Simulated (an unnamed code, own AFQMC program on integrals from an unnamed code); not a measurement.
**GaHS2 (singlet): quantum Monte Carlo beside coupled cluster, cc-pVDZ**

How near does AFQMC come to the top of the ladder for GaHS2 (singlet)?

The runs use the unnamed code, Gaussian basis, and an in-house AFQMC program on its integrals; all values are calculated; cc-pVDZ, frozen cores.

The runs, in order: PBE (unrestricted); r2SCAN (unrestricted); PBE0 (unrestricted); B3LYP (unrestricted); wB97M-V (unrestricted); B2PLYP (unrestricted); CCSD(T) on RHF; CCSDT(Q) on RHF; CCSD(T) on RHF; Phaseless AFQMC, single-determinant trial on RHF; Free-projection AFQMC, CISD trial on RHF; UHF.

1 further run of the same task is left out (it didn't finish).

## 1. The geometry

The geometry is a PBE0/def2-TZVP stationary point (not a proven minimum). No spin-orbit coupling is included. The filled d shell of Ga may be among the frozen orbitals whatever the setting's name suggests; the logs give the count.

4 atoms, charge 0, spin multiplicity 1.

Atoms are counted from 1 here; the program's logs count them from 0.

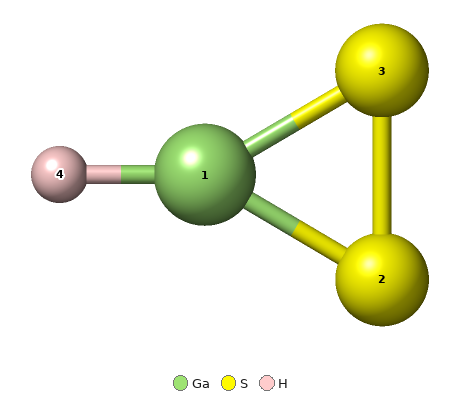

The geometry (gallium green, sulfur yellow, hydrogen pink); atoms are numbered from 1 in the order of the file.

## 2. PBE (unrestricted)

in.yaml

```yaml
crystal:
  periodic: [false, false, false]
  atoms:
    - {symbol: Ga, position_ang: [0.000000, 0.000000, 0.875817]}
    - {symbol: S, position_ang: [0.000000, -1.103656, -0.990009]}
    - {symbol: S, position_ang: [0.000000, 1.103656, -0.990009]}
    - {symbol: H, position_ang: [0.000000, 0.000000, 2.405556]}
basis:
  gaussian: {orbitals: cc-pVDZ}
magnetization: {spin_polarized: true, initial_magnetization: 0}
hamiltonian: {xc: {name: PBE}}
output: {orbitals: {seedname: orbitals}}
```

On the command line:

```console
dft run in.yaml --threads 1 --pin off --events-out ev --progress --plain --max-ram 1843MiB
```

Log:

```text
Functional definition: PBE
  name "PBE"
  cite "Perdew, Burke & Ernzerhof, Phys. Rev. Lett. 77, 3865 (1996) doi:10.1103/PhysRevLett.77.3865"
  parent pbe
  parameter kappa = 0.804
  parameter beta = 0.06672455060314922
  exchange = pbe_x(kappa = kappa, mu = beta*pi^2/3)
  correlation = pbe_c(beta = beta)
752 factors; integrals over basis functions are off by at most 1.1e-3 eV
mean field evaluation 1: about -74046.0771 eV, gradient 1.6e1 eV
mean field evaluation 2: about -74042.2303 eV, gradient 2.9e1 eV
mean field evaluation 4: about -74047.6435 eV, gradient 9.5e-1 eV
mean field evaluation 8: about -74047.6480 eV, gradient 1.0e-2 eV
mean field -74047.64795530 eV, -2721.2008710589 hartree, gradient 4.7e-5 eV, S^2 0.000000; 0 other end points of the search recorded, 0 dependent functions left out
reference -74047.64798943 eV, -2721.2008723132 hartree; 32, 32 occupied and 36, 36 virtual orbitals, 752 factors
Total energy: -74047.64798943 eV, -2721.2008723132 hartree
```

It took 3.5 s on 1 thread of Arm Neoverse V1, shared host.

From the report: ⟨S²⟩ of the determinant 0.000 (pure singlet: 0.00).

## 3. r2SCAN (unrestricted)

in.yaml, as its differences from that of step 2:

```diff
@@ -10,3 +10,2 @@
 magnetization: {spin_polarized: true, initial_magnetization: 0}
-hamiltonian: {xc: {name: PBE}}
-output: {orbitals: {seedname: orbitals}}
+hamiltonian: {xc: {name: r2SCAN}}
```

Launched as before.

Log:

```text
Functional definition: r2SCAN
  name "r2SCAN"
  cite "Furness, Kaplan, Ning, Perdew & Sun, J. Phys. Chem. Lett. 11, 8208 (2020) doi:10.1021/acs.jpclett.0c02405"
  cite "Furness, Kaplan, Ning, Perdew & Sun, J. Phys. Chem. Lett. 11, 9248 (2020) doi:10.1021/acs.jpclett.0c03077"
  parent r2scan
  parameter k0 = 0.174
  parameter k1 = 0.065
  parameter a1 = 4.9479
  exchange = r2scan_x(k0 = k0, k1 = k1, a1 = a1)
  correlation = r2scan_c
752 factors; integrals over basis functions are off by at most 1.1e-3 eV
mean field evaluation 1: about -74061.9047 eV, gradient 1.4e1 eV
mean field evaluation 2: about -74060.0353 eV, gradient 2.2e1 eV
mean field evaluation 4: about -74063.0619 eV, gradient 5.3e-1 eV
mean field evaluation 8: about -74063.0524 eV, gradient 7.7e-3 eV
mean field -74063.05240061 eV, -2721.7669739825 hartree, gradient 4.9e-5 eV, S^2 0.000000; 0 other end points of the search recorded, 0 dependent functions left out
reference -74063.05241264 eV, -2721.7669744244 hartree; 32, 32 occupied and 36, 36 virtual orbitals, 752 factors
Total energy: -74063.05241264 eV, -2721.7669744244 hartree
```

It took 8.5 s on 1 thread of Arm Neoverse V1, shared host.

From the report: ⟨S²⟩ of the determinant 0.000 (pure singlet: 0.00).

## 4. PBE0 (unrestricted)

in.yaml, as its differences from that of step 3:

```diff
@@ -10,2 +10,3 @@
 magnetization: {spin_polarized: true, initial_magnetization: 0}
-hamiltonian: {xc: {name: r2SCAN}}
+hamiltonian: {xc: {name: PBE0}}
+output: {orbitals: {seedname: orbitals}}
```

Same command.

Log:

```text
Functional definition: PBE0
  name "PBE0"
  cite "Adamo & Barone, J. Chem. Phys. 110, 6158 (1999) doi:10.1063/1.478522"
  cite "Perdew, Burke & Ernzerhof, Phys. Rev. Lett. 77, 3865 (1996) doi:10.1103/PhysRevLett.77.3865"
  parent pbe
  parameter a = 0.25
  parameter kappa = 0.804
  parameter beta = 0.06672455060314922
  exchange = (1 - a)*pbe_x(kappa = kappa, mu = beta*pi^2/3) + a*exact_x
  correlation = pbe_c(beta = beta)
752 factors; integrals over basis functions are off by at most 1.1e-3 eV
mean field evaluation 1: about -74049.4020 eV, gradient 1.2e1 eV
mean field evaluation 2: about -74048.7402 eV, gradient 1.6e1 eV
mean field evaluation 4: about -74050.3699 eV, gradient 3.0e-1 eV
mean field evaluation 8: about -74050.4531 eV, gradient 4.9e-2 eV
mean field evaluation 16: about -74050.4531 eV, gradient 2.3e-5 eV
mean field -74050.45311174 eV, -2721.3039586565 hartree, gradient 2.3e-5 eV, S^2 0.000000; 0 other end points of the search recorded, 0 dependent functions left out
reference -74050.45313727 eV, -2721.3039595948 hartree; 32, 32 occupied and 36, 36 virtual orbitals, 752 factors
Total energy: -74050.45313727 eV, -2721.3039595948 hartree
```

Run time: 7 s. Hardware: 1 thread of Arm Neoverse V1, shared host.

From the report: ⟨S²⟩ of the determinant 0.000 (pure singlet: 0.00).

## 5. B3LYP (unrestricted)

in.yaml, as its differences from that of step 4:

```diff
@@ -10,3 +10,2 @@
 magnetization: {spin_polarized: true, initial_magnetization: 0}
-hamiltonian: {xc: {name: PBE0}}
-output: {orbitals: {seedname: orbitals}}
+hamiltonian: {xc: {name: B3LYP}}
```

The command is unchanged.

Log:

```text
Functional definition: B3LYP
  name "B3LYP"
  cite "Stephens, Devlin, Chabalowski & Frisch, J. Phys. Chem. 98, 11623 (1994) doi:10.1021/j100096a001"
  cite "Becke, Phys. Rev. A 38, 3098 (1988) doi:10.1103/PhysRevA.38.3098"
  cite "Lee, Yang & Parr, Phys. Rev. B 37, 785 (1988) doi:10.1103/PhysRevB.37.785"
  cite "Vosko, Wilk & Nusair, Can. J. Phys. 58, 1200 (1980) doi:10.1139/p80-159"
  parameter a0 = 0.2
  parameter ax = 0.72
  parameter ac = 0.81
  exchange = (1 - a0 - ax)*slater_x + ax*b88_x + a0*exact_x
  correlation = (1 - ac)*vwn_rpa_c + ac*lyp_c
752 factors; integrals over basis functions are off by at most 1.1e-3 eV
mean field evaluation 1: about -74065.7093 eV, gradient 1.4e1 eV
mean field evaluation 2: about -74064.3658 eV, gradient 2.0e1 eV
mean field evaluation 4: about -74066.8998 eV, gradient 4.0e-1 eV
mean field evaluation 8: about -74066.9657 eV, gradient 4.2e-2 eV
mean field evaluation 16: about -74066.9657 eV, gradient 6.1e-5 eV
mean field -74066.96566902 eV, -2721.9107839438 hartree, gradient 1.7e-5 eV, S^2 0.000000; 0 other end points of the search recorded, 0 dependent functions left out
reference -74066.96589161 eV, -2721.9107921239 hartree; 32, 32 occupied and 36, 36 virtual orbitals, 752 factors
Total energy: -74066.96589161 eV, -2721.9107921239 hartree
```

Run time: 6 s. Hardware: 1 thread of Arm Neoverse V1, shared host.

From the report: ⟨S²⟩ of the determinant 0.000 (pure singlet: 0.00).

## 6. wB97M-V (unrestricted)

in.yaml, as its differences from that of step 5:

```diff
@@ -10,2 +10,3 @@
 magnetization: {spin_polarized: true, initial_magnetization: 0}
-hamiltonian: {xc: {name: B3LYP}}
+hamiltonian: {xc: {name: wB97M-V}}
+output: {orbitals: {seedname: orbitals}}
```

Same command.

Log:

```text
Functional definition: wB97M-V
  name "wB97M-V"
  cite "Mardirossian & Head-Gordon, J. Chem. Phys. 144, 214110 (2016) doi:10.1063/1.4952647"
  cite "Becke, J. Chem. Phys. 107, 8554 (1997) doi:10.1063/1.475007"
  cite "Vydrov & Van Voorhis, J. Chem. Phys. 133, 244103 (2010) doi:10.1063/1.3521275"
  # Of w^i u^j: cxij and so on, Table III.
  parameter omega = 0.3/bohr
  parameter cx = 0.15
  parameter cx01 = 1.007
  parameter cx10 = 0.259
  parameter css00 = 0.443
  parameter css04 = -1.437
  parameter css10 = -4.535
  parameter css20 = -3.390
  parameter css43 = 4.278
  parameter cos00 = 1.000
  parameter cos10 = 1.358
  parameter cos20 = 2.924
  parameter cos21 = -8.812
  parameter cos60 = -1.390
  parameter cos61 = 9.142
  parameter b = 6.0
  parameter c = 0.01
  gx(w, u) = 1 - cx + cx01*u + cx10*w
  gss(w, u) = css00 + css04*u^4 + css10*w + css20*w^2 + css43*w^4*u^3
  gos(w, u) = cos00 + cos10*w + (cos20 + cos21*u)*w^2 + (cos60 + cos61*u)*w^6
  exchange = spin_sum(e_x_unif_sr(omega)*gx(b97_w, b97_u_x)) + cx*exact_x_sr(omega) + exact_x_lr(omega)
  correlation = spin_sum(e_c_pw_mod_same_spin*gss(b97_w, b97_u_same))
      + integral(e_c_pw_mod_opposite_spin*gos(b97_w_opposite, b97_u_opposite)) + vv10(b, c)
752 factors; integrals over basis functions are off by at most 1.1e-3 eV
201 factors; integrals over basis functions are off by at most 3.6e-6 eV
mean field evaluation 1: about -74059.6797 eV, gradient 1.2e1 eV
mean field evaluation 2: about -74060.3787 eV, gradient 9.1e0 eV
mean field evaluation 4: about -74060.8806 eV, gradient 3.2e-1 eV
mean field evaluation 8: about -74060.9316 eV, gradient 1.3e-2 eV
mean field evaluation 16: about -74060.9316 eV, gradient 3.4e-5 eV
mean field -74060.93164104 eV, -2721.6890375057 hartree, gradient 3.4e-5 eV, S^2 0.000000; 0 other end points of the search recorded, 0 dependent functions left out
reference -74060.93168057 eV, -2721.6890389585 hartree; 32, 32 occupied and 36, 36 virtual orbitals, 752 factors
Total energy: -74060.93168057 eV, -2721.6890389585 hartree
```

It took 25 s on 1 thread of Arm Neoverse V1, shared host; peak memory 0.34 GiB.

From the report: ⟨S²⟩ of the determinant 0.000 (pure singlet: 0.00).

## 7. B2PLYP (unrestricted)

in.yaml, as its differences from that of step 6:

```diff
@@ -10,3 +10,3 @@
 magnetization: {spin_polarized: true, initial_magnetization: 0}
-hamiltonian: {xc: {name: wB97M-V}}
-output: {orbitals: {seedname: orbitals}}
+hamiltonian: {xc: {name: B2PLYP}}
+correlation: {electrons: outside_noble_gas}
```

The command is unchanged.

Log:

```text
Functional definition: B2PLYP
  name "B2PLYP"
  cite "Grimme, J. Chem. Phys. 124, 034108 (2006) doi:10.1063/1.2148954"
  cite "Becke, Phys. Rev. A 38, 3098 (1988) doi:10.1103/PhysRevA.38.3098"
  cite "Lee, Yang & Parr, Phys. Rev. B 37, 785 (1988) doi:10.1103/PhysRevB.37.785"
  parameter a = 0.53
  parameter c = 0.27
  exchange = (1 - a)*b88_x + a*exact_x
  correlation = (1 - c)*lyp_c + c*(mp2_os + mp2_ss)
752 factors; integrals over basis functions are off by at most 1.1e-3 eV
mean field evaluation 1: about -74042.0079 eV, gradient 1.1e1 eV
mean field evaluation 2: about -74042.0144 eV, gradient 1.1e1 eV
mean field evaluation 4: about -74042.8871 eV, gradient 8.8e-1 eV
mean field evaluation 8: about -74042.8936 eV, gradient 1.9e-2 eV
mean field evaluation 16: about -74042.8936 eV, gradient 7.2e-6 eV
mean field -74042.89359933 eV, -2721.0261516994 hartree, gradient 1.1e-6 eV, S^2 0.000000; 0 other end points of the search recorded, 0 dependent functions left out
24 core orbitals not correlated: weight in the atoms' cores, before any rotation towards them, 0.977 or more for the frozen orbitals, at most 0.021 for the correlated occupied ones
reference -74042.89373958 eV, -2721.0261568537 hartree; 8, 8 occupied and 36, 36 virtual orbitals, 752 factors
second order -10.86205916 eV of doubles, -0.00000000 eV of singles
Total energy: -74045.82649556 eV, -2721.1339336479 hartree
```

Wall time 5.5 s (1 thread of Arm Neoverse V1, shared host).

From the report: ⟨S²⟩ of the determinant 0.000 (pure singlet: 0.00).

## 8. CCSD(T) on RHF

in.yaml, as its differences from that of step 7:

```diff
@@ -9,4 +9,3 @@
   gaussian: {orbitals: cc-pVDZ}
-magnetization: {spin_polarized: true, initial_magnetization: 0}
-hamiltonian: {xc: {name: B2PLYP}}
-correlation: {electrons: outside_noble_gas}
+magnetization: {spin_polarized: false}
+correlation: {method: ccsd_t, electrons: outside_noble_gas, hamiltonian_folder: ham}
```

The command is unchanged.

Log:

```text
Functional definition: HF
  name "HF"
  cite "Fock, Z. Phys. 61, 126 (1930) doi:10.1007/BF01340294"
  parent pbe
  exchange = exact_x
  correlation = 0
752 factors; integrals over basis functions are off by at most 1.1e-3 eV
mean field evaluation 1: about -73983.4118 eV, gradient 1.6e1 eV
mean field evaluation 2: about -73983.4236 eV, gradient 1.6e1 eV
mean field evaluation 4: about -73984.5422 eV, gradient 1.6e0 eV
mean field evaluation 8: about -73984.5587 eV, gradient 6.4e-4 eV
mean field evaluation 16: about -73984.5278 eV, gradient 1.6e0 eV
mean field -73984.55865145 eV, -2718.8823819056 hartree, gradient 2.8e-6 eV, S^2 0.000000; 0 other end points of the search recorded, 0 dependent functions left out
24 core orbitals not correlated: weight in the atoms' cores, before any rotation towards them, 0.990 or more for the frozen orbitals, at most 0.010 for the correlated occupied ones
reference -73984.55865145 eV, -2718.8823819056 hartree; 8, 8 occupied and 36, 36 virtual orbitals, 752 factors
second order -8.52403167 eV of doubles, -0.00000000 eV of singles
cycle   1  -9.02480032 eV  change   -5.0e-1 eV  update   8.4e-2
cycle   2  -9.31422922 eV  change   -2.9e-1 eV  update   2.7e-2
cycle   3  -9.37232363 eV  change   -5.8e-2 eV  update   1.4e-2
cycle   4  -9.36720601 eV  change    5.1e-3 eV  update   3.9e-3
cycle   5  -9.36696488 eV  change    2.4e-4 eV  update   1.5e-3
cycle   6  -9.36665272 eV  change    3.1e-4 eV  update   5.0e-4
cycle   7  -9.36659644 eV  change    5.6e-5 eV  update   1.7e-4
cycle   8  -9.36665238 eV  change   -5.6e-5 eV  update   7.1e-5
cycle   9  -9.36663752 eV  change    1.5e-5 eV  update   2.9e-5
cycle  10  -9.36663279 eV  change    4.7e-6 eV  update   1.1e-5
perturbative correction -0.35105389 eV, -0.0129009925 hartree
Total energy: -73994.27633813 eV, -2719.2395003043 hartree
```

Wall time 2.1 s (1 thread of Arm Neoverse V1, shared host).

From the report: correlation -9.7177 eV; T1 0.016; largest double amplitude 0.05.

This run also writes the integrals to the folder ham.

(Continued in part 2 of 2.)
